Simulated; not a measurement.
**PN₃H₆: a spread of methods and bases**

Aim: run PN₃H₆ under a spread of inputs, and see what each costs and gives.

Method: the settings change from run to run; program: unnamed code, Gaussian basis.

## Step 1: The geometry

The geometry comes from an earlier relaxation with PBE0-D4 in a triple-zeta def2 set; it is a stationary point, not always the lowest conformer.

10 atoms, charge 0, spin multiplicity 1.

Atoms are counted from 1 here; the program's logs count them from 0.

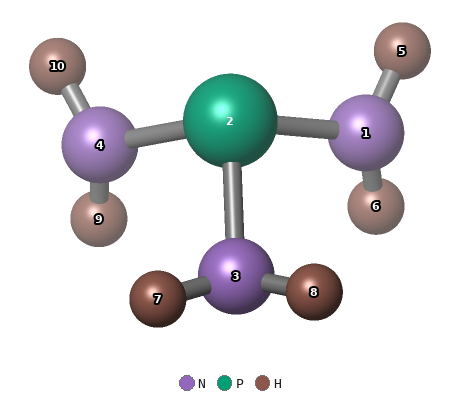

The geometry (nitrogen purple, phosphorus teal, hydrogen brown); atoms are numbered from 1 in the order of the file.

## Step 2: wB97X/def2-mTZVPP

Set apart from the defaults: unrestricted orbitals, the search for lower states set to off.

in.yaml reads:

```yaml
crystal:
  periodic: [false, false, false]
  atoms:
    - {symbol: N, position_ang: [-1.050694, -0.105434, -1.107090]}
    - {symbol: P, position_ang: [0.554699, -0.081684, -0.572075]}
    - {symbol: N, position_ang: [0.285368, -1.253242, 0.665176]}
    - {symbol: N, position_ang: [0.834407, 1.180080, 0.520610]}
    - {symbol: H, position_ang: [-1.236317, 0.364694, -1.978303]}
    - {symbol: H, position_ang: [-1.795864, 0.001833, -0.430489]}
    - {symbol: H, position_ang: [1.112221, -1.386693, 1.232943]}
    - {symbol: H, position_ang: [0.003661, -2.143416, 0.275204]}
    - {symbol: H, position_ang: [0.168390, 1.341731, 1.265511]}
    - {symbol: H, position_ang: [1.207126, 2.031030, 0.131413]}
basis:
  gaussian: {orbitals: def2-mTZVPP}
magnetization: {spin_polarized: true, initial_magnetization: 0}
hamiltonian: {xc: {name: wB97X}}
scf: {lower_state_search: off}
```

On the command line:

```
> dft run in.yaml --threads 2 --pin off --events-out ev --progress --plain --max-ram 4352MiB
```

Standard output:

```text
Functional definition: wB97X
  name "wB97X"
  cite "Chai & Head-Gordon, J. Chem. Phys. 128, 084106 (2008) doi:10.1063/1.2834918"
  cite "Becke, J. Chem. Phys. 107, 8554 (1997) doi:10.1063/1.475007"
  parameter omega = 0.3/bohr
  parameter cx = 0.157706
  parameter cx1 = 0.726479
  parameter cx2 = 1.04760
  parameter cx3 = -5.70635
  parameter cx4 = 13.2794
  parameter css1 = -4.33879
  parameter css2 = 18.2308
  parameter css3 = -31.7430
  parameter css4 = 17.2901
  parameter cos1 = 2.37031
  parameter cos2 = -11.3995
  parameter cos3 = 6.58405
  parameter cos4 = -3.78132
  # The coefficients of nought are those of the uniform gas.
  exchange = spin_sum(e_x_unif_sr(omega)*poly(b97_u_x, 1 - cx, cx1, cx2, cx3, cx4)) + cx*exact_x_sr(omega)
      + exact_x_lr(omega)
  correlation = spin_sum(e_c_pw_same_spin*poly(b97_u_same, 1, css1, css2, css3, css4))
      + integral(e_c_pw_opposite_spin*poly(b97_u_opposite, 1, cos1, cos2, cos3, cos4))
these checks for a lower state are left out or cut short: stability, starts, cluster_reference, orbital_swaps, neighbouring_geometries, increment
1057 factors; their error is unknown
310 factors; integrals over basis functions are off by at most 7.0e-6 eV
mean field evaluation 1: about -13850.4929 eV, gradient 4.6e1 eV
mean field evaluation 2: about -13851.6687 eV, gradient 4.2e1 eV
mean field evaluation 4: about -13858.0702 eV, gradient 9.2e-1 eV
mean field evaluation 8: about -13858.1073 eV, gradient 2.3e-2 eV
mean field evaluation 16: about -13858.1073 eV, gradient 1.9e-5 eV
mean field -13858.10731291 eV, -509.2760503870 hartree, gradient 2.1e-6 eV, S^2 0.000000; 0 other end points of the search recorded, 0 dependent functions left out
reference -13858.10729065 eV, -509.2760495689 hartree; 21, 21 occupied and 108, 108 virtual orbitals, 1057 factors
Total energy: -13858.10729065 eV, -509.2760495689 hartree
Checks for a lower state left out: stability, starts, cluster_reference, orbital_swaps, neighbouring_geometries, increment
```

Wall time 4.3 s (2 threads of Arm Neoverse V2, shared host).

⟨S²⟩ 0.000.

## Step 3: HF/6-31++G**

Options: charge +1, multiplicity 2, coordinates scaled by 1.25, finite nuclei.

in.yaml reads:

```yaml
crystal:
  periodic: [false, false, false]
  atoms:
    - {symbol: N, position_ang: [-1.313367, -0.131792, -1.383862]}
    - {symbol: P, position_ang: [0.693374, -0.102104, -0.715094]}
    - {symbol: N, position_ang: [0.356710, -1.566553, 0.831471]}
    - {symbol: N, position_ang: [1.043009, 1.475100, 0.650762]}
    - {symbol: H, position_ang: [-1.545397, 0.455868, -2.472879]}
    - {symbol: H, position_ang: [-2.244831, 0.002292, -0.538111]}
    - {symbol: H, position_ang: [1.390277, -1.733366, 1.541178]}
    - {symbol: H, position_ang: [0.004576, -2.679270, 0.344005]}
    - {symbol: H, position_ang: [0.210488, 1.677164, 1.581889]}
    - {symbol: H, position_ang: [1.508907, 2.538788, 0.164266]}
basis:
  gaussian: {orbitals: "6-31++G**", nuclear_model: gaussian}
total_charge: 1
magnetization: {spin_polarized: true, initial_magnetization: 1}
hamiltonian: {xc: {name: HF}}
output: {forces: true}
```

Launched as before.

Standard output:

```text
Functional definition: HF
  name "HF"
  cite "Fock, Z. Phys. 61, 126 (1930) doi:10.1007/BF01340294"
  parent pbe
  exchange = exact_x
  correlation = 0
1067 factors; integrals over basis functions are off by at most 8.4e-4 eV
mean field evaluation 1: about -13783.0502 eV, gradient 4.6e1 eV
mean field evaluation 2: about -13783.1116 eV, gradient 4.6e1 eV
mean field evaluation 4: about -13793.9437 eV, gradient 4.5e0 eV
mean field evaluation 8: about -13794.7172 eV, gradient 6.9e-1 eV
mean field evaluation 16: about -13794.7756 eV, gradient 1.2e-1 eV
mean field evaluation 32: about -13794.7774 eV, gradient 3.0e-3 eV
mean field evaluation 64: about -13793.6859 eV, gradient 4.9e-1 eV
mean field evaluation 96: about -13795.0168 eV, gradient 3.8e-1 eV
mean field evaluation 128: about -13793.6713 eV, gradient 7.6e0 eV
mean field evaluation 160: about -13795.4159 eV, gradient 3.1e-1 eV
mean field evaluation 192: about -13794.8542 eV, gradient 2.6e0 eV
mean field evaluation 224: about -13793.4256 eV, gradient 5.2e0 eV
mean field evaluation 256: about -13785.2461 eV, gradient 3.8e1 eV
mean field evaluation 288: about -13790.9747 eV, gradient 1.2e1 eV
mean field evaluation 320: about -13790.3662 eV, gradient 1.4e1 eV
mean field evaluation 352: about -13794.8619 eV, gradient 2.9e-1 eV
mean field evaluation 384: about -13782.3571 eV, gradient 3.4e1 eV
mean field evaluation 416: about -13792.2170 eV, gradient 3.3e0 eV
mean field evaluation 448: about -13792.3012 eV, gradient 4.0e0 eV
mean field evaluation 480: about -13790.9084 eV, gradient 6.0e0 eV
mean field evaluation 512: about -13785.2196 eV, gradient 3.8e1 eV
mean field evaluation 544: about -13787.1427 eV, gradient 3.3e1 eV
mean field evaluation 576: about -13795.3102 eV, gradient 1.0e0 eV
mean field evaluation 608: about -13795.4138 eV, gradient 5.0e-1 eV
mean field evaluation 640: about -13795.3214 eV, gradient 1.5e0 eV
mean field evaluation 672: about -13793.8122 eV, gradient 1.1e0 eV
mean field evaluation 704: about -13793.2470 eV, gradient 2.9e0 eV
mean field evaluation 736: about -13793.4664 eV, gradient 7.2e0 eV
mean field evaluation 768: about -13794.7762 eV, gradient 7.7e-2 eV
mean field evaluation 800: about -13793.8962 eV, gradient 3.2e-1 eV
mean field -13795.49302123 eV, -506.9750176093 hartree, gradient 3.9e-6 eV, S^2 1.687922; 10 other end points of the search recorded, 0 dependent functions left out
the calculation of the forces begins
reference -13795.49302123 eV, -506.9750176093 hartree; 21, 20 occupied and 95, 96 virtual orbitals, 1067 factors
Total energy: -13795.49302123 eV, -506.9750176093 hartree
Atom 0 at    -1.313367    -0.131792    -1.383862 Å, force    -3.105368     2.607364    -0.421192 eV/Å
Atom 1 at     0.693374    -0.102104    -0.715094 Å, force    -1.411870    -0.484115     2.017239 eV/Å
Atom 2 at     0.356710    -1.566553     0.831471 Å, force     2.093948    -3.412347     0.272314 eV/Å
Atom 3 at     1.043009     1.475100     0.650762 Å, force    -1.574769     3.651422     0.899520 eV/Å
Atom 4 at    -1.545397     0.455868    -2.472879 Å, force     0.740209    -2.367180     5.067676 eV/Å
Atom 5 at    -2.244831     0.002292    -0.538111 Å, force     4.081058    -0.478107    -4.050530 eV/Å
Atom 6 at     1.390277    -1.733366     1.541178 Å, force    -4.461168     0.544898    -3.817965 eV/Å
Atom 7 at     0.004576    -2.679270     0.344005 Å, force     2.217642     5.103602     1.951883 eV/Å
Atom 8 at     0.210488     1.677164     1.581889 Å, force     3.848856    -0.638112    -4.251270 eV/Å
Atom 9 at     1.508907     2.538788     0.164266 Å, force    -2.428538    -4.527425     2.332324 eV/Å
Dipole moment:    -0.320341     0.563153    -0.075715 e Å
```

Wall time 25 s (2 threads of Arm Neoverse V2, shared host).

Largest force 5.897 eV/Å, ⟨S²⟩ 1.688. The spin excess of 0.94 shows a contaminated determinant.

## Step 4: B3LYP/STO-3G

Set apart from the defaults: multiplicity 3, atoms shaken by 0.08 Å, density fitting with def2-universal-jkfit, D3(BJ) with three-body dispersion.

in.yaml reads:

```yaml
crystal:
  periodic: [false, false, false]
  atoms:
    - {symbol: N, position_ang: [-0.991281, -0.127950, -1.167662]}
    - {symbol: P, position_ang: [0.519520, -0.064073, -0.643138]}
    - {symbol: N, position_ang: [0.421089, -1.355599, 0.642713]}
    - {symbol: N, position_ang: [0.837349, 1.128225, 0.533096]}
    - {symbol: H, position_ang: [-1.215747, 0.293327, -1.955929]}
    - {symbol: H, position_ang: [-1.789200, 0.041645, -0.216708]}
    - {symbol: H, position_ang: [1.021230, -1.155915, 1.265972]}
    - {symbol: H, position_ang: [-0.040330, -2.119974, 0.264922]}
    - {symbol: H, position_ang: [0.243866, 1.341627, 1.348434]}
    - {symbol: H, position_ang: [1.203377, 2.069969, 0.150800]}
basis:
  gaussian: {orbitals: STO-3G, fitting: {mean_field: def2-universal-jkfit}}
magnetization: {spin_polarized: true, initial_magnetization: 2}
hamiltonian: {xc: {name: B3LYP}, dispersion: d3bjatm}
output: {forces: true}
```

The command is unchanged.

Standard output:

```text
Functional definition: B3LYP
  name "B3LYP"
  cite "Stephens, Devlin, Chabalowski & Frisch, J. Phys. Chem. 98, 11623 (1994) doi:10.1021/j100096a001"
  cite "Becke, Phys. Rev. A 38, 3098 (1988) doi:10.1103/PhysRevA.38.3098"
  cite "Lee, Yang & Parr, Phys. Rev. B 37, 785 (1988) doi:10.1103/PhysRevB.37.785"
  cite "Vosko, Wilk & Nusair, Can. J. Phys. 58, 1200 (1980) doi:10.1139/p80-159"
  parameter a0 = 0.2
  parameter ax = 0.72
  parameter ac = 0.81
  exchange = (1 - a0 - ax)*slater_x + ax*b88_x + a0*exact_x
  correlation = (1 - ac)*vwn_rpa_c + ac*lyp_c
467 factors; integrals over basis functions are off by at most 8.1e-3 eV
mean field evaluation 1: about -13673.1888 eV, gradient 2.9e1 eV
mean field evaluation 2: about -13658.8174 eV, gradient 5.4e1 eV
mean field evaluation 4: about -13680.2384 eV, gradient 8.1e0 eV
mean field evaluation 8: about -13680.8802 eV, gradient 9.7e-2 eV
mean field evaluation 16: about -13680.8831 eV, gradient 2.6e-4 eV
mean field -13680.88314711 eV, -502.7631824207 hartree, gradient 4.4e-5 eV, S^2 2.004066; 2 other end points of the search recorded, 0 dependent functions left out
the calculation of the forces begins
reference -13680.88334459 eV, -502.7631896778 hartree; 22, 20 occupied and 8, 10 virtual orbitals, 467 factors
Total energy: -13681.24007443 eV, -502.7762992577 hartree
Atom 0 at    -0.991281    -0.127950    -1.167662 Å, force    -5.254090    -3.973081     9.008029 eV/Å
Atom 1 at     0.519520    -0.064073    -0.643138 Å, force     6.777018     3.481407    -5.408589 eV/Å
Atom 2 at     0.421089    -1.355599     0.642713 Å, force    -7.824698    -0.480416    -3.717393 eV/Å
Atom 3 at     0.837349     1.128225     0.533096 Å, force     2.025176     2.653262     0.472372 eV/Å
Atom 4 at    -1.215747     0.293327    -1.955929 Å, force    -2.726647     4.324150    -6.405578 eV/Å
Atom 5 at    -1.789200     0.041645    -0.216708 Å, force     1.702955    -0.803797    -3.807897 eV/Å
Atom 6 at     1.021230    -1.155915     1.265972 Å, force     7.843298     0.508247     8.812506 eV/Å
Atom 7 at    -0.040330    -2.119974     0.264922 Å, force    -1.064055    -4.200069     0.006925 eV/Å
Atom 8 at     0.243866     1.341627     1.348434 Å, force    -0.625295    -0.172488     0.495199 eV/Å
Atom 9 at     1.203377     2.069969     0.150800 Å, force    -0.853662    -1.337214     0.544426 eV/Å
Dipole moment:    -0.071561     0.023462     0.073935 e Å
```

Run time: 1.2 s. Hardware: 2 threads of Arm Neoverse V2, shared host.

Largest force 11.808 eV/Å, dipole 0.51 D, ⟨S²⟩ 2.004.

## Step 5: BHLYP/STO-3G

Set apart from the defaults: unrestricted orbitals, D3(BJ) with three-body dispersion.

in.yaml reads:

```yaml
crystal:
  periodic: [false, false, false]
  atoms:
    - {symbol: N, position_ang: [-1.050694, -0.105434, -1.107090]}
    - {symbol: P, position_ang: [0.554699, -0.081684, -0.572075]}
    - {symbol: N, position_ang: [0.285368, -1.253242, 0.665176]}
    - {symbol: N, position_ang: [0.834407, 1.180080, 0.520610]}
    - {symbol: H, position_ang: [-1.236317, 0.364694, -1.978303]}
    - {symbol: H, position_ang: [-1.795864, 0.001833, -0.430489]}
    - {symbol: H, position_ang: [1.112221, -1.386693, 1.232943]}
    - {symbol: H, position_ang: [0.003661, -2.143416, 0.275204]}
    - {symbol: H, position_ang: [0.168390, 1.341731, 1.265511]}
    - {symbol: H, position_ang: [1.207126, 2.031030, 0.131413]}
basis:
  gaussian: {orbitals: STO-3G}
magnetization: {spin_polarized: true, initial_magnetization: 0}
hamiltonian: {xc: {name: BHLYP}, dispersion: d3bjatm}
output: {forces: true}
```

The command is unchanged.

Standard output:

```text
Functional definition: BHLYP
  name "BHLYP"
  cite "Becke, J. Chem. Phys. 98, 1372 (1993) doi:10.1063/1.464304"
  cite "Becke, Phys. Rev. A 38, 3098 (1988) doi:10.1103/PhysRevA.38.3098"
  cite "Lee, Yang & Parr, Phys. Rev. B 37, 785 (1988) doi:10.1103/PhysRevB.37.785"
  parameter a = 0.5
  exchange = (1 - a)*b88_x + a*exact_x
  correlation = lyp_c
388 factors; integrals over basis functions are off by at most 2.7e-5 eV
mean field evaluation 1: about -13687.0393 eV, gradient 1.7e1 eV
mean field evaluation 2: about -13688.3001 eV, gradient 9.5e0 eV
mean field evaluation 4: about -13688.8346 eV, gradient 2.0e-1 eV
mean field evaluation 8: about -13688.8919 eV, gradient 5.8e-4 eV
mean field -13688.89187912 eV, -503.0574978933 hartree, gradient 2.3e-5 eV, S^2 0.000000; 0 other end points of the search recorded, 0 dependent functions left out
the calculation of the forces begins
reference -13688.89201635 eV, -503.0575029366 hartree; 21, 21 occupied and 9, 9 virtual orbitals, 388 factors
Total energy: -13689.16740505 eV, -503.0676232846 hartree
Atom 0 at    -1.050694    -0.105434    -1.107090 Å, force    -0.025227    -0.485971     0.392158 eV/Å
Atom 1 at     0.554699    -0.081684    -0.572075 Å, force     1.966325    -0.545384    -1.846657 eV/Å
Atom 2 at     0.285368    -1.253242     0.665176 Å, force    -1.221655     0.716953     0.848173 eV/Å
Atom 3 at     0.834407     1.180080     0.520610 Å, force    -0.008295    -0.475090     0.406383 eV/Å
Atom 4 at    -1.236317     0.364694    -1.978303 Å, force    -0.424572     0.579948    -0.805976 eV/Å
Atom 5 at    -1.795864     0.001833    -0.430489 Å, force    -0.823748     0.252062     0.445303 eV/Å
Atom 6 at     1.112221    -1.386693     1.232943 Å, force     1.016057    -0.353091     0.567417 eV/Å
Atom 7 at     0.003661    -2.143416     0.275204 Å, force    -0.127782    -1.133962    -0.421087 eV/Å
Atom 8 at     0.168390     1.341731     1.265511 Å, force    -0.582302     0.417153     0.654096 eV/Å
Atom 9 at     1.207126     2.031030     0.131413 Å, force     0.231200     1.027381    -0.239809 eV/Å
Dipole moment:    -0.034412     0.212809    -0.128347 e Å
```

Wall time 1 s (2 threads of Arm Neoverse V2, shared host).

Largest force 2.752 eV/Å, dipole 1.21 D, ⟨S²⟩ 0.000.

## Step 6: rPW86-PBE/pcseg-2

This run has rVV10 dispersion, relativity set to none, high accuracy.

Edit in.yaml of step 5 so:

```diff
@@ -14,5 +14,5 @@
 basis:
-  gaussian: {orbitals: STO-3G}
-magnetization: {spin_polarized: true, initial_magnetization: 0}
-hamiltonian: {xc: {name: BHLYP}, dispersion: d3bjatm}
+  gaussian: {orbitals: pcseg-2}
+hamiltonian: {xc: {name: rPW86-PBE}, dispersion: rvv10, pseudopotentials: {relativity: none}}
+accuracy: high
 output: {forces: true}
```

Same command.

Standard output:

```text
Functional definition: rPW86-PBE+rVV10
  name "rPW86-PBE+rVV10"
  cite "Murray, Lee & Langreth, J. Chem. Theory Comput. 5, 2754 (2009) doi:10.1021/ct900365q"
  cite "Perdew, Burke & Ernzerhof, Phys. Rev. Lett. 77, 3865 (1996) doi:10.1103/PhysRevLett.77.3865"
  cite "Vydrov & Van Voorhis, J. Chem. Phys. 133, 244103 (2010) doi:10.1063/1.3521275"
  cite "Sabatini, Gorni & de Gironcoli, Phys. Rev. B 87, 041108(R) (2013) doi:10.1103/PhysRevB.87.041108"
  parent "pbe"
  exchange = rpw86_x
  correlation = pbe_c + rvv10(6.3, 0.0093)
3882 factors; integrals over basis functions are off by at most 9.9e-9 eV
mean field evaluation 1: about -13849.0412 eV, gradient 1.2e2 eV
mean field evaluation 2: about -13760.0832 eV, gradient 2.1e2 eV
mean field evaluation 4: about -13873.8561 eV, gradient 1.7e1 eV
mean field evaluation 8: about -13874.4470 eV, gradient 3.1e-1 eV
mean field evaluation 16: about -13874.4473 eV, gradient 4.5e-4 eV
mean field -13874.44734109 eV, -509.8765353467 hartree, gradient 9.7e-8 eV, S^2 0.000000; 0 other end points of the search recorded, 0 dependent functions left out
the calculation of the forces begins
reference -13874.44735608 eV, -509.8765358978 hartree; 21, 21 occupied and 187, 187 virtual orbitals, 3882 factors
Total energy: -13874.44735608 eV, -509.8765358978 hartree
Atom 0 at    -1.050694    -0.105434    -1.107090 Å, force    -0.333739    -0.152617    -0.180542 eV/Å
Atom 1 at     0.554699    -0.081684    -0.572075 Å, force     0.626224    -0.019959    -0.709150 eV/Å
Atom 2 at     0.285368    -1.253242     0.665176 Å, force    -0.190143    -0.186434     0.367841 eV/Å
Atom 3 at     0.834407     1.180080     0.520610 Å, force     0.203267     0.213776     0.282955 eV/Å
Atom 4 at    -1.236317     0.364694    -1.978303 Å, force    -0.080997     0.109063    -0.234872 eV/Å
Atom 5 at    -1.795864     0.001833    -0.430489 Å, force    -0.261479     0.022188     0.176371 eV/Å
Atom 6 at     1.112221    -1.386693     1.232943 Å, force     0.186370    -0.060732     0.175120 eV/Å
Atom 7 at     0.003661    -2.143416     0.275204 Å, force    -0.081591    -0.243537    -0.056365 eV/Å
Atom 8 at     0.168390     1.341731     1.265511 Å, force    -0.176365     0.080141     0.249805 eV/Å
Atom 9 at     1.207126     2.031030     0.131413 Å, force     0.108452     0.238113    -0.071163 eV/Å
Dipole moment:    -0.187518     0.168812     0.083682 e Å
```

Wall time 55 s (2 threads of Arm Neoverse V2, shared host); peak memory 1.2 GiB.

Largest force 0.946 eV/Å, dipole 1.28 D.

## Step 7: SVWN5/STO-3G

Options: multiplicity 3.

Edit in.yaml of step 6 so:

```diff
@@ -14,5 +14,4 @@
 basis:
-  gaussian: {orbitals: pcseg-2}
-hamiltonian: {xc: {name: rPW86-PBE}, dispersion: rvv10, pseudopotentials: {relativity: none}}
-accuracy: high
-output: {forces: true}
+  gaussian: {orbitals: STO-3G}
+magnetization: {spin_polarized: true, initial_magnetization: 2}
+hamiltonian: {xc: {name: SVWN5}}
```

The command is unchanged.

Standard output:

```text
Functional definition: SVWN5
  name "SVWN5"
  cite "Dirac, Proc. Camb. Phil. Soc. 26, 376 (1930) doi:10.1017/S0305004100016108"
  cite "Slater, Phys. Rev. 81, 385 (1951) doi:10.1103/PhysRev.81.385"
  cite "Vosko, Wilk & Nusair, Can. J. Phys. 58, 1200 (1980) doi:10.1139/p80-159"
  exchange = slater_x
  correlation = vwn5_c
388 factors; integrals over basis functions are off by at most 2.7e-5 eV
mean field evaluation 1: about -13606.8786 eV, gradient 2.4e1 eV
mean field evaluation 2: about -13600.4451 eV, gradient 3.7e1 eV
mean field evaluation 4: about -13610.2483 eV, gradient 5.2e0 eV
mean field evaluation 8: about -13607.0828 eV, gradient 1.6e1 eV
mean field evaluation 16: about -13610.4287 eV, gradient 1.7e-2 eV
mean field evaluation 32: about -13610.4263 eV, gradient 1.8e-1 eV
mean field -13610.42866926 eV, -500.1740281153 hartree, gradient 9.0e-6 eV, S^2 2.001167; 6 other end points of the search recorded, 0 dependent functions left out
reference -13610.42869374 eV, -500.1740290152 hartree; 22, 20 occupied and 8, 10 virtual orbitals, 388 factors
Total energy: -13610.42869374 eV, -500.1740290152 hartree
```

Wall time 1.3 s (2 threads of Arm Neoverse V2, shared host).

⟨S²⟩ 2.001.

## Step 8: B97/def2-SVP

Set apart from the defaults: charge +1, multiplicity 2, restricted open-shell orbitals.

Edit in.yaml of step 7 so:

```diff
@@ -14,4 +14,5 @@
 basis:
-  gaussian: {orbitals: STO-3G}
-magnetization: {spin_polarized: true, initial_magnetization: 2}
-hamiltonian: {xc: {name: SVWN5}}
+  gaussian: {orbitals: def2-SVP}
+total_charge: 1
+magnetization: {spin_polarized: false, initial_magnetization: 1}
+hamiltonian: {xc: {name: B97}}
```

The command is unchanged.

Standard output:

```text
Functional definition: B97
  name "B97"
  cite "Becke, J. Chem. Phys. 107, 8554 (1997) doi:10.1063/1.475007"
  parameter cx = 0.1943
  parameter cx0 = 0.8094
  parameter cx1 = 0.5073
  parameter cx2 = 0.7481
  parameter css0 = 0.1737
  parameter css1 = 2.3487
  parameter css2 = -2.4868
  parameter cos0 = 0.9454
  parameter cos1 = 0.7471
  parameter cos2 = -4.5961
  exchange = spin_sum(e_x_unif_s*poly(b97_u_x, cx0, cx1, cx2)) + cx*exact_x
  correlation = spin_sum(e_c_pw_same_spin*poly(b97_u_same, css0, css1, css2))
      + integral(e_c_pw_opposite_spin*poly(b97_u_opposite, cos0, cos1, cos2))
901 factors; integrals over basis functions are off by at most 1.1e-3 eV
mean field evaluation 1: about -13818.1315 eV, gradient 1.0e2 eV
mean field evaluation 2: about -13818.3042 eV, gradient 1.0e2 eV
mean field evaluation 4: about -13838.9669 eV, gradient 1.8e1 eV
mean field evaluation 8: about -13839.9801 eV, gradient 3.6e0 eV
mean field evaluation 16: about -13840.0331 eV, gradient 1.1e-2 eV
mean field evaluation 32: about -13687.7989 eV, gradient 1.5e2 eV
mean field evaluation 64: about -13809.7777 eV, gradient 6.0e1 eV
mean field -13840.03312407 eV, -508.6118361982 hartree, gradient 8.9e-6 eV, S^2 0.750000; 5 other end points of the search recorded, 0 dependent functions left out
reference -13840.03314494 eV, -508.6118369650 hartree; 21, 20 occupied and 69, 70 virtual orbitals, 901 factors
Total energy: -13840.03314494 eV, -508.6118369650 hartree
```

Run time: 12 s. Hardware: 2 threads of Arm Neoverse V2, shared host.

[end of part 1 of 2]
